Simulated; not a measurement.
# V_B in BP (F-43m), charge 0, part 2 of 2

Wanted: the geometry of V_B at charge 0 in BP (F-43m), and the states that it brings. We take a cell of 54 host atoms with 1 B taken out.

Plane-wave PAW DFT, r2SCAN; relaxation and single points of a defect supercell.

So far: Set-up; Relaxing the atoms, r2SCAN.

## (2) Relaxing the atoms, r2SCAN (continued)

Level of this step: plane-wave PAW DFT, r2SCAN; relaxation of all atoms of a defect supercell; PAW set soft_1.

Step by step:

| step | energy less that of the first step (eV) | largest force component (eV/Å) |
| --- | --- | --- |
| 1 | 0.0000 | 1.4935 |
| 2 | -0.9920 | 0.9091 |
| 3 | -1.3068 | 0.1288 |
| 4 | -1.3079 | 0.1035 |
| 5 | -1.3118 | 0.0074 |
| 6 | -1.3118 | 0.0074 |
| 7 | -1.3119 | 0.0042 |
| 8 | -1.3119 | 0.0017 |
| 9 | -1.3119 | 0.0013 |

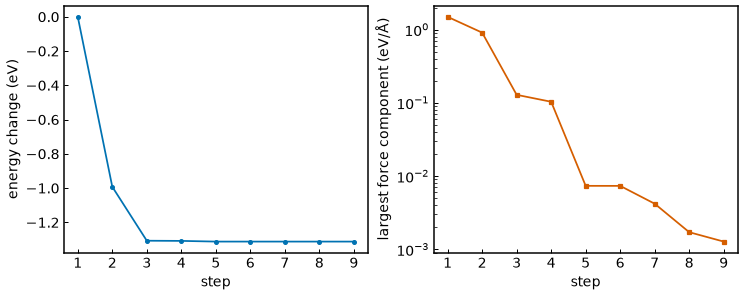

Energy and largest force along the relaxation.

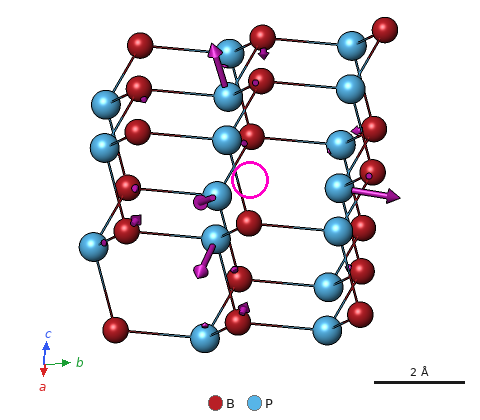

Displacements in the relaxation from the typed sites near the centre, exaggerated, the mean shift taken out; the longest in the cell stands for 0.07 Å. A ring marks the centre wherever it is empty.

The atoms that moved most (Å, from the sites as typed, ahead of the random displacement, the mean shift of all atoms taken out):

| atom | dx | dy | dz | length |
| --- | --- | --- | --- | --- |
| P40 | -0.029 | 0.048 | 0.048 | 0.074 |
| P24 | 0.035 | 0.044 | -0.030 | 0.064 |
| P22 | -0.034 | -0.038 | -0.038 | 0.064 |
| P28 | 0.035 | -0.030 | 0.044 | 0.064 |
| B5 | 0.013 | -0.012 | -0.008 | 0.020 |
| B9 | 0.013 | -0.008 | -0.012 | 0.020 |
| B35 | -0.011 | 0.009 | -0.007 | 0.016 |
| B25 | -0.011 | -0.007 | 0.009 | 0.016 |

The largest force component ends at 0.0013 eV/Å, within the tolerance of 0.02 eV/Å. The energy fell by 1.31 eV, counted from the randomly displaced start.

The atoms nearest to the centre after the run:

| atom | distance (Å) |
| --- | --- |
| P22 | 2.053 |
| P24 | 2.055 |
| P28 | 2.063 |
| P40 | 2.066 |
| B5 | 3.234 |
| B9 | 3.239 |
| B25 | 3.241 |
| B37 | 3.244 |
| B35 | 3.245 |
| B41 | 3.250 |
| B50 | 3.253 |
| B43 | 3.253 |
| B45 | 3.254 |
| B29 | 3.256 |
| B11 | 3.257 |
| B52 | 3.258 |

## (3) Single point on the relaxed structure

This run also reports how far each state near the gap is spread, and the spin density at the nuclei.

Input file q0_M1.point/input.yaml:

```yaml
crystal:
  checkpoint: "../q0_M1.relax.run"
  host: checkpoint
basis:
  ecutwfc: 500
  xc_grid: 2
hamiltonian:
  xc: r2scan
  pseudopotentials: { kind: paw, paw: { folder: soft_1 } }
kpoints:
  mp_grid: { grid: [2, 2, 2], shift: [0.5, 0.5, 0.5] }
magnetization:
  spin_polarized: true
  initial_magnetization: 1
  spin_locking: { lock_magnetization: hard }
scf:
  occupations: { method: fixed }
  max_iter: 100
output:
  forces: true
  eigenvalues: true
  charged_corrections:
    epsilon: 9.31
    static_epsilon: 9.42
    defect_position: [0.666667, 0.333333, 0.666667]
  eigenstates: { localisation: true }
  populations: true
  efg: {}
checkpoint:
  read: "../q0_M1.relax.run"
  write: "../q0_M1.point.run"
  compress: false
  write_wavefunctions: false
  write_every: 100000
```

Launch:

```
> dft run input.yaml --threads 4 --pin off --max-ram 7536MiB --backend cpu --events-out ev --progress --plain --runs-dir out
```

Numbers of over 12 decimals in the logs are rounded to 6 here.

Output:

```text
[...]
crystal.checkpoint: the structure is that of <dir>, a `relax` run, at its step 9: its result, under r2scan at a charge of 0 e; 53 atoms read, 0 with a starting moment; crystal.structure_sha256 for this input is
[...]
Crystal: 53 atoms, lattice volume = 658.912 Å³
Basis set: ecut = 500 eV, 16625 PW (Γ), exchange–correlation on 144×144×144 points (8 copies of the dense FFT grid, shifted against one another)
Bands: 160, of which v1, the nominal top of the filled ones, is band 107 counted from 1 (106 counted from 0)
Symmetry: 1 space group operations
[...]
k-points: 4 of 8 (time reversal used)
[...]
Stability of the state it starts from, as read at its close in the collinear treatment: not read, because the mixer in use, unlike msr1, does not test its closes by its own steps (another_mixer); its run was given moments
Starting moments: Σ|m| = 1 μB on 53 of 53 sites; this step starts from the density that it was given
[...]
SCF iter   1: F=—  HF=-24589.245621 eV  |F-HF|=—  |Δ(HF+E_count)|=         —  Δρ=3.06e-7 (↑2.99e-7 ↓3.06e-7)  dr2=2.08e-9  dr2_τ=5.45e-12  dr2_m=7.68e-12  M=1.000 μB ∫|m|=1.156 μB  β_m=1.20  ethr=3.11e-12  ⟨swp⟩=3.5  Hψ=3008  notcnv=0
[...]
SCF iter   2: F=-24589.245621 eV  HF=-24589.245621 eV  |F-HF|=8.44e-10  |Δ(HF+E_count)|=  6.37e-10  Δρ=2.33e-7 (↑2.33e-7 ↓2.33e-7)  dr2=1.29e-9  dr2_τ=3.11e-12  dr2_m=2.22e-12  M=1.000 μB ∫|m|=1.156 μB  ethr=1.00e-12  ⟨swp⟩=2.0  Hψ=1418  notcnv=0
SCF 1 converged in 2 iterations: F = -24589.245621 eV  dr2 = 1.29e-9
[...]
this state was not tested for a lower state beside it, because the mixer in use, unlike msr1, does not test its closes by its own steps (another_mixer; see scf.mixing.algorithm and scf.lower_state_search)
SCF converged after 2 iterations
Magnetization: 1.0000 μB (107.0000 up, 106.0000 down)
Absolute magnetization: 1.1591 μB (∫|ρ↑−ρ↓|, with the PAW one-centre terms)
[...]
Per-site moments (μB) at R_I (Å): [(-7.261482983278253e-5, 0.821494), (0.0052203, 0.820120), (-0.000502846, 0.821628), [... 50 left out ...]
Free energy (F): -24589.245621 eV
[...]
Internal energy: -24589.245621 eV  (E = F + TS)
E sigma→0 (E₀):  -24589.245621 eV
Fermi energy:    9.048292 (↑ 9.048292, ↓ 8.988429) eV
[...]
--- Forces (eV/Å), atoms counted from 1 ---
  atom   1  B     -0.00010774     0.00008112    -0.00015525
  atom   2  P     -0.00012965     0.00080055    -0.00001038
  [... 2 atoms left out ...]
  atom   5  B     -0.00041808     0.00030692     0.00025819
  [... 3 atoms left out ...]
  atom   9  B      0.00010291    -0.00033261    -0.00018026
  [... 12 atoms left out ...]
  atom  22  P     -0.00033162    -0.00036167    -0.00004260
  [... 1 atom left out ...]
  atom  24  P     -0.00031585     0.00059332     0.00077106
  atom  25  B     -0.00007703    -0.00049007    -0.00005299
  [... 2 atoms left out ...]
  atom  28  P      0.00091709    -0.00126811    -0.00019882
  [... 6 atoms left out ...]
  atom  35  B     -0.00053242     0.00031176     0.00035145
  [... 1 atom left out ...]
  atom  37  B     -0.00010646    -0.00007240    -0.00021984
  [... 2 atoms left out ...]
  atom  40  P     -0.00026600     0.00042918    -0.00079186
  atom  41  B     -0.00007047    -0.00019943    -0.00005425
  [... 12 atoms left out ...]
  max |Σ_I F_I| component: 4.42e-3 eV/Å
--- PAW observables at the nuclei: V_zz in 10²¹ V/m², potentials from the cell's mean, atoms counted from 1 ---
  [... 8 lines on atoms farther from the defect left out ...]
  atom   5  B  V_zz =    +0.374960   η = 0.1876   by run symmetry: allowed
            electrostatic potential = -324.599037 V   contact ρ = 485.164469 e/Å³   contact ρ_s (e/Å³): all electrons +0.006653, valence +0.008825
  [... 6 lines on atoms farther from the defect left out ...]
  atom   9  B  V_zz =    +0.373176   η = 0.1913   by run symmetry: allowed
[...]
atom  22  P  V_zz =    -1.553817   η = 0.0595   by run symmetry: allowed
[...]
atom  24  P  V_zz =    +2.055226   η = 0.3531   by run symmetry: allowed
[...]
atom  25  B  V_zz =    +0.344001   η = 0.1999   by run symmetry: allowed
[...]
atom  28  P  V_zz =    +2.078467   η = 0.3500   by run symmetry: allowed
[...]
atom  35  B  V_zz =    +0.346125   η = 0.1954   by run symmetry: allowed
[...]
atom  37  B  V_zz =    +0.252593   η = 0.4659   by run symmetry: allowed
[...]
atom  40  P  V_zz =    +3.490983   η = 0.2113   by run symmetry: allowed
[...]
atom  41  B  V_zz =    -0.150347   η = 0.4107   by run symmetry: allowed
[...]
--- Band table (eV; the first three rows and the last of 8) ---
[...]
[... further k-points left out ...]
--- Löwdin populations: 53 sites ---
  site symbol       q [e]    m [muB]
     0      B      3.5992    -0.0000
     1      P      4.3264     0.0108
  [... 2 atoms left out ...]
     4      B      3.5878     0.0053
  [... 3 atoms left out ...]
     8      B      3.5879     0.0055
  [... 12 atoms left out ...]
    21      P      4.5919     0.4163
  [... 1 atom left out ...]
    23      P      4.5414     0.1835
    24      B      3.5867    -0.0061
  [... 2 atoms left out ...]
    27      P      4.5411     0.1813
  [... 6 atoms left out ...]
    34      B      3.5866    -0.0061
  [... 1 atom left out ...]
    36      B      3.5924     0.0058
  [... 2 atoms left out ...]
    39      P      4.5141    -0.0208
    40      B      3.5957     0.0071
  [... 12 atoms left out ...]
  spilling = 0.008167 (of n_electrons = 213.000000)
```

Elapsed: 54 s, on 4 threads of Arm Neoverse V1, shared host; peak memory 3 GiB; 3.5 min of CPU time.

From eigenstates.tsv, first k-point; energies on the run's zero. The participation number counts the atoms that a state is spread over, of 53; bands count from 0.

| spin | band | energy (eV) | occupation | participation | largest share on | share |
| --- | --- | --- | --- | --- | --- | --- |
| down | 100 | 7.177 | 1.00 | 45.1 | P22 | 0.03 |
| down | 101 | 7.178 | 1.00 | 44.7 | P30 | 0.04 |
| down | 102 | 7.239 | 1.00 | 44.9 | P47 | 0.04 |
| down | 103 | 7.889 | 1.00 | 42.2 | P40 | 0.05 |
| down | 104 | 7.905 | 1.00 | 43.0 | P24 | 0.03 |
| down | 105 | 8.988 | 1.00 | 5.8 | P22 | 0.39 |
| down | 106 | 9.250 | 0.00 | 10.6 | P40 | 0.24 |
| down | 107 | 9.362 | 0.00 | 8.3 | P24 | 0.23 |
| down | 108 | 10.411 | 0.00 | 51.0 | P53 | 0.03 |
| down | 109 | 10.416 | 0.00 | 51.2 | P12 | 0.03 |
| down | 110 | 10.446 | 0.00 | 50.5 | P49 | 0.03 |
| up | 101 | 7.160 | 1.00 | 45.1 | P30 | 0.04 |
| up | 102 | 7.190 | 1.00 | 42.2 | P22 | 0.04 |
| up | 103 | 7.849 | 1.00 | 40.5 | P24 | 0.05 |
| up | 104 | 7.869 | 1.00 | 41.3 | P40 | 0.06 |
| up | 105 | 8.392 | 1.00 | 6.9 | P22 | 0.35 |
| up | 106 | 9.048 | 1.00 | 9.3 | P24 | 0.22 |
| up | 107 | 9.169 | 0.00 | 8.6 | P40 | 0.30 |
| up | 108 | 10.395 | 0.00 | 51.5 | P12 | 0.03 |
| up | 109 | 10.399 | 0.00 | 51.3 | P44 | 0.03 |
| up | 110 | 10.418 | 0.00 | 51.0 | P8 | 0.03 |
| up | 111 | 10.668 | 0.00 | 47.9 | P36 | 0.03 |

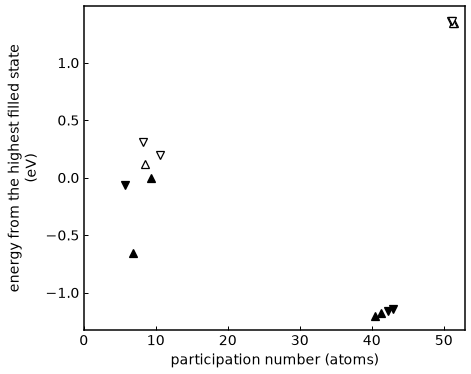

States next to the filling edge at the first k-point: energy against spread. Filled marks are occupied, open marks empty; triangles up and down are the spins.

Löwdin populations of the atoms near the centre, and their excess over far atoms of the same element, which can also hold differences between inequivalent host sites (the log counts sites from 0):

| atom | distance from the centre (Å) | electrons | excess |
| --- | --- | --- | --- |
| P22 | 2.05 | 4.592 | 0.265 |
| P24 | 2.06 | 4.541 | 0.214 |
| P28 | 2.06 | 4.541 | 0.214 |
| P40 | 2.07 | 4.514 | 0.187 |
| B5 | 3.23 | 3.588 | -0.011 |
| B9 | 3.24 | 3.588 | -0.011 |
| B25 | 3.24 | 3.587 | -0.013 |
| B37 | 3.24 | 3.592 | -0.007 |

The largest moments in the atoms' spheres: P22 0.14, P24 0.07, P28 0.06, P20 0.02, P34 0.02, B43 0.01 μB.

Contact couplings A = (2/3) μ0 ge μB gN μN ρs / (2S h), for each element's most abundant magnetic isotope:

| atom | isotope | distance from the centre (Å) | contact spin density (e/Å³) | A (MHz) |
| --- | --- | --- | --- | --- |
| P22 | 31P | 2.05 | 1.86 | 498.4 |
| P24 | 31P | 2.06 | 0.886 | 237.7 |
| P28 | 31P | 2.06 | 0.876 | 235.0 |
| P20 | 31P | 5.01 | 0.185 | 49.5 |
| P34 | 31P | 5.01 | 0.184 | 49.4 |
| P4 | 31P | 5.01 | 0.115 | 30.9 |
| P32 | 31P | 5.02 | 0.0814 | 21.9 |
| P40 | 31P | 2.07 | -0.0761 | -20.4 |
| P10 | 31P | 3.82 | 0.0475 | 12.7 |
| P6 | 31P | 3.81 | 0.0474 | 12.7 |

From the caveats of place-levels on the r2SCAN run of this state at a 2×2×2 shifted mesh, each cut to its opening words:

- charge 0 (1 μB): its alignment with the host at atomic sites is doubtful: the mean over the far sites moves by -0.0554 eV from their farther parts to their nearer, more than [...]
- charge 0 (1 μB): filled levels lie above empty ones at the fixed electron count
- charge 0 (1 μB): flagged: stability check not made

## (4) Summary of results

```yaml
charge: 0
total_moment: 1.00 μB, locked in the input
energy_gained_in_the_first_finished_relaxation_of_this_state_as_set_up: 1.31 eV, from the randomly displaced start
largest_displacement_from_the_ideal_sites: 0.07 Å
atoms_nearest_to_the_centre: P 2.05, P 2.06, P 2.06, P 2.07, B 3.23, B 3.24, B 3.24, B 3.24, B 3.24, B 3.25, B 3.25, B 3.25, B 3.25, B 3.26 Å
states_at_the_filling_edge: highest filled above lowest empty
```

At charge 0 the cell relaxes by 1.31 eV from its start (a figure that depends in part on that start) in its first finished relaxation; after the last one (r2SCAN) atoms stand up to 0.07 Å from the ideal sites. place-levels (r2SCAN) holds charge 0 at 1 μB, and puts (+1/0) at 0.28 eV and (0/−1) at 0.72 eV above the valence top, with a gap of 1.47 eV. The energy fell by 1.312 eV from the randomly displaced start; against the sites as typed, P40 ends farthest off, by 0.07 Å, once the mean shift is taken out. Under r2SCAN at a 2×2×2 shifted mesh, the highest filled level lies above the lowest empty one, over k-points or spin channels, which fixed occupations don't describe. What this leaves open: r2SCAN makes the gap too small and tends to spread out bound carriers.

[Logs are printed without paths, hosts, clocks, repeated set-up lines and the standing remarks that a program may print on its own settings, such as how far it seeks lower states.]

[Hosts, paths, dates, database ids (printed as entryN), source tags and the programs' standing remarks are cut or masked in the printed files.]

[A defect's name tells the site on which it was built; relaxed atoms can leave that site.]

[For some hosts the program warned that the k-mesh of the response run may be too coarse for force constants and the static dielectric constant; such warnings are not shown here.]
